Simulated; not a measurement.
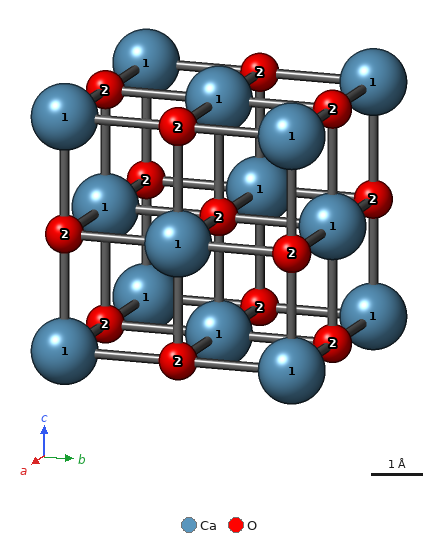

Figure 1. The structure as given in the input (ball-and-stick view of the cell 4 times as large as that of the calculation, set on its symmetry axes, seen slightly off an axis; atoms are numbered from 1 in the order of the input). Near neighbours in the crystal (not all of them lie inside the picture): Ca has 6 O at 2.41 Å; O has 6 Ca at 2.41 Å.

**CaO: field-gradient calculation**

- system: CaO (2 atoms in the cell)
- method: DFT, PBE, plane-wave PAW, default files, scalar-relativistic, no spin polarisation

The structure derives from an entry of the Crystallography Open Database. Figures and captions count atoms from 1; the log counts them from 0 in places.

## The input
```yaml
crystal:
  lattice:
    - [0.0, 2.4065, 2.4065]
    - [2.4065, 0.0, 2.4065]
    - [2.4065, 2.4065, 0.0]
  atoms:
    - { symbol: Ca, position: [0.0, 0.0, 0.0] }
    - { symbol: O, position: [0.5, 0.5, 0.5] }
kpoints:
  mp_grid: { grid: [9, 9, 9] }
scf:
  occupations: { method: fermi_dirac, width: 0.02 }
hamiltonian:
  xc: pbe
  pseudopotentials: { kind: paw }
output:
  forces: true
  stress: true
  populations: true
  efg:
    quadrupole_moments_barn: { Ca: -0.0408, O: -0.02558 }
    contact_densities: true
```

Launched with:
```bash
dft run input.yaml --threads 1 --pin off --max-ram 3072MiB --backend cpu --events-out ev --progress --plain --runs-dir out
```

## Log
```
Engine: dft, aarch64-unknown-linux-gnu
Pseudopotentials: kind: paw
Pseudopotential: Ca, paw, valence charge 10, recommended cutoff 420 eV (normal), Ca.paw
Pseudopotential: O, paw, valence charge 6, recommended cutoff 420 eV (normal), O.paw
Functional definition: PBE
  parameter kappa = 0.804
  parameter beta = 0.06672455060314922
  exchange = pbe_x(kappa = kappa, mu = beta*pi^2/3)
  correlation = pbe_c(beta = beta)
Crystal: 2 atoms, lattice volume = 27.873 Å³
Basis set: ecut = 420 eV, 537 PW (Γ), exchange–correlation on 48×48×48 points (8 copies of the dense FFT grid, shifted against one another)
Bands: 12, of which v1, the nominal top of the filled ones, is band 8 counted from 1 (7 counted from 0)
Symmetry: 48 space group operations
Space group: Fm-3m (ITA 225), of the structure as read, at distance tolerance 3.0e-5 Å
k-points: 35 of 729
Non-local potential: Ca, projectors of the file, l = 0: 3, l = 1: 2, l = 2: 2
Non-local potential: O, projectors of the file, l = 0: 2, l = 1: 2, l = 2: 1
PAW form: soft (Blöchl's): semilocal exchange-correlation on the pseudo side does not see the compensation charge
PAW one-centre angular grid: Ca, 110 points (default); XC on 64 Gauss nodes
PAW one-centre angular grid: O, 110 points (default); XC on 64 Gauss nodes
Initial density: superposition of atomic densities (neutral atoms: chi_scale 0, normalization atom), corrected by the library's trained network
Initial wavefunctions: pseudopotential atomic-orbital guess
Functional: x = pbe(κ = 0.804, μ = 0.2195149727645171), c = pbe(β = 0.06672455060314922)
SCF iter   1: F=—  HF=-2387.721707 eV  |F-HF|=—  |Δ(HF+E_count)|=         —  Δρ=1.32e-3  dr2=4.05e-4  ethr=1.77e-3  ⟨swp⟩=7.1  Hψ=2979  notcnv=0
preconditioner: auto → none  [insulator: Δε(μ)=3.711 eV  Ē_g=18.096 eV  σ=0.020 eV  W_gap=1.00  n_scr=8 (ndim 8)  ℏωp=26.3 eV  f_vac=0.000  D(μ)=0.00/eV (n_scr^D=0)  ε∞_Penn≈3.1]
SCF iter   2: F=—  HF=-2387.721928 eV  |F-HF|=—  |Δ(HF+E_count)|=   2.22e-4  Δρ=2.44e-3  dr2=1.58e-3  ethr=2.53e-6  ⟨swp⟩=2.0  Hψ=1063  notcnv=0
SCF iter   3: F=—  HF=-2387.721630 eV  |F-HF|=—  |Δ(HF+E_count)|=   2.98e-4  Δρ=8.48e-4  dr2=2.04e-4  ethr=2.53e-6  ⟨swp⟩=2.0  Hψ=579  notcnv=0
SCF iter   4: F=—  HF=-2387.721624 eV  |F-HF|=—  |Δ(HF+E_count)|=   6.16e-6  Δρ=5.90e-5  dr2=2.76e-7  ethr=1.28e-6  ⟨swp⟩=2.0  Hψ=525  notcnv=0
SCF iter   5: F=—  HF=-2387.721650 eV  |F-HF|=—  |Δ(HF+E_count)|=   2.65e-5  Δρ=1.14e-4  dr2=3.78e-6  ethr=1.73e-9  ⟨swp⟩=2.0  Hψ=693  notcnv=0
SCF iter   6: F=—  HF=-2387.721650 eV  |F-HF|=—  |Δ(HF+E_count)|=   7.66e-7  Δρ=3.86e-5  dr2=4.28e-7  ethr=1.73e-9  ⟨swp⟩=2.0  Hψ=560  notcnv=0
SCF iter   7: F=-2387.721649 eV  HF=-2387.721649 eV  |F-HF|=4.22e-8  |Δ(HF+E_count)|=   8.72e-8  Δρ=1.32e-5  dr2=4.94e-8  ethr=6.25e-10  ⟨swp⟩=2.3  Hψ=1377  notcnv=0
SCF 1 converged in 7 iterations: F = -2387.721649 eV  dr2 = 4.94e-8
  greatest PAW one-centre occupation: 0.995 electrons in one spin orbital (limit 2), on the Ca atom at site 0 (counted from 0), in its partial waves of l = 0
```

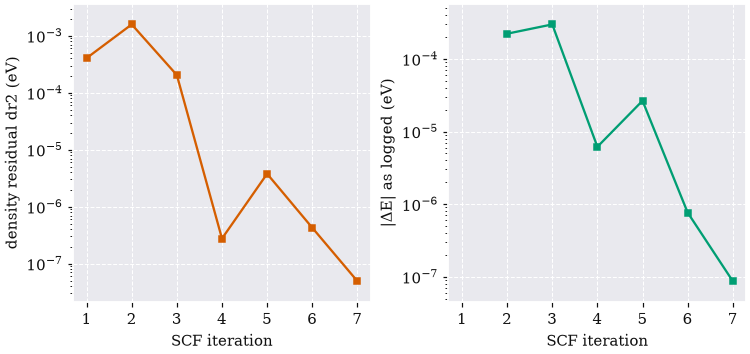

Figure 2. Convergence of the self-consistent field: density residual dr2 and size of the energy change against the SCF iteration. The residual falls unevenly and jumps up by a factor of two or more 2 times on the way down.

```
SCF converged after 7 iterations
Free energy (F): -2387.721649 eV
Harris-Foulkes:  -2387.721649 eV  (|F-HF|=4.22e-8)
Internal energy: -2387.721649 eV  (E = F + TS)
E sigma→0 (E₀):  -2387.721649 eV
Fermi energy:    9.498169 eV
--- Per-component energies (eV) ---
  E_band       = -101.742284
  E_kinetic    = 456.078697
  E_local      = -893.743598  (includes V_loc(G=0)·N_el)
  E_nonlocal   = 111.483797
  E_hartree    = 296.409189
  E_xc         = -213.278573
  E_vxc        = -268.333739  (∫ρ·V_xc dr)
  E_paw        = -1016.293695  (= ΣΔE_a)
  E_vpaw       = -100.044437  (= ΣTr[D̂ρ^β])
  E_aug_tail   = 0.002430  (compensation charges beyond the density's cutoff)
  E_ewald      = -1128.379897
  E_smearing   = -0.000000  (= −TS)
  E_closure    = 0.000000  (closes the sum)
  Σ components = -2387.721649   (vs F -2387.721649, Δ=0.00e0)
--- Forces (eV/Å), atoms counted from 1 ---
  atom   1  Ca    -0.00000000    -0.00000000    -0.00000000
  atom   2  O      0.00000000    -0.00000000     0.00000000
  max |Σ_I F_I| component: 2.87e-29 eV/Å
--- Stress (GPa, compression-positive) ---
        1.197096      -0.000000       0.000000
       -0.000000       1.197096      -0.000000
        0.000000       0.000000       1.197096
  P = ⅓ Tr σ = 1.1971 GPa (11.971 kbar)
--- PAW observables at the nuclei: V_zz in 10²¹ V/m², potentials from the cell's mean, atoms counted from 1 ---
  atom   1  Ca V_zz =    -0.000000   η = 0.0000   by run symmetry: forbidden   C_q = +0.0000 MHz
            electrostatic potential = -2217.091136 V   contact ρ = 41253.864839 e/Å³
  atom   2  O  V_zz =    +0.000000   η = 0.0000   by run symmetry: forbidden   C_q = -0.0000 MHz
            electrostatic potential = -624.573899 V   contact ρ = 2156.683455 e/Å³
--- Band table (eV; the first three rows and the last of 35) ---
  k-point 0: bands = ["-30.0070", "-10.7751", "-10.7751", "-10.7751", "-7.8598", "7.6486", "7.6486", "7.6486", "12.3461", "13.8763", "13.8763", "13.8763"]
  k-point 1: bands = ["-29.9954", "-10.9410", "-10.7814", "-10.7814", "-7.6860", "7.2170", "7.4823", "7.4823", "12.8988", "13.8380", "14.0841", "14.0841"]
  k-point 2: bands = ["-29.9658", "-11.2997", "-10.7971", "-10.7971", "-7.3063", "6.3468", "7.1010", "7.1010", "13.8269", "14.1734", "14.6464", "14.6464"]
  k-point 34: bands = ["-29.8779", "-11.3329", "-11.1438", "-11.0752", "-7.2253", "6.2472", "6.5901", "6.6743", "13.5487", "14.4612", "16.0589", "17.0519"]
--- Löwdin populations: 2 sites ---
  site symbol       q [e]
     0     Ca      8.3542
     1      O      7.3316
  spilling = 0.019634 (of n_electrons = 16.000000)
```

## File populations.tsv
```
# site	symbol	l	j	q
# orbitals = lowdin
# n_electrons = 16.000000
# spilling = 0.019634
0	Ca	0_3S	-	1.977786
0	Ca	0_4S	-	0.392117
0	Ca	1_3P	-	5.984300
1	O	0_2S	-	1.870331
1	O	1_2P	-	5.461316
```

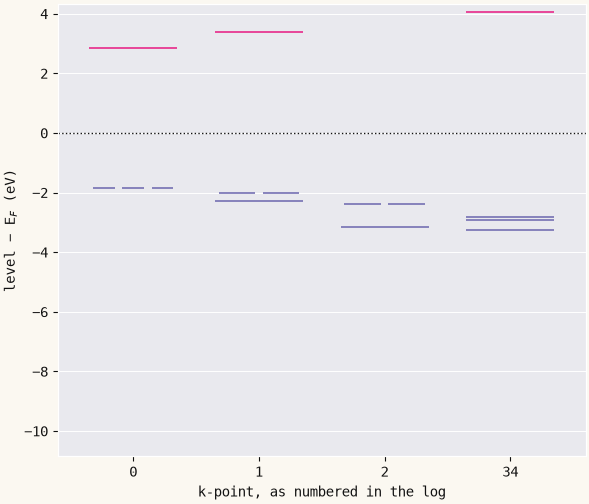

Figure 3. Kohn–Sham levels near the Fermi level (dotted) at the few k-points that the log prints; levels within 0.02 eV of each other stand side by side. Among these points the highest filled and lowest empty levels are 4.70 eV apart; the gap on the full mesh, 3.71 eV, has an edge at a point that isn't printed.

## Key numbers

```csv
quantity,value
outcome,converged
space group (tolerance 0.01 Å),Fm-3m (225)
electrons treated,16
free energy,−2387.7216 eV
Fermi energy,9.498 eV
gap on the k-point mesh,3.71 eV
pressure,1.20 GPa
field gradient V_zz (10²¹ V/m²),zero at all sites
largest force (length of the vector),under 0.001 eV/Å
hardware,"1 thread of Arm Neoverse N1, 24 GiB of memory available, shared host"
wall time,3 s
peak memory,0.29 GiB
```
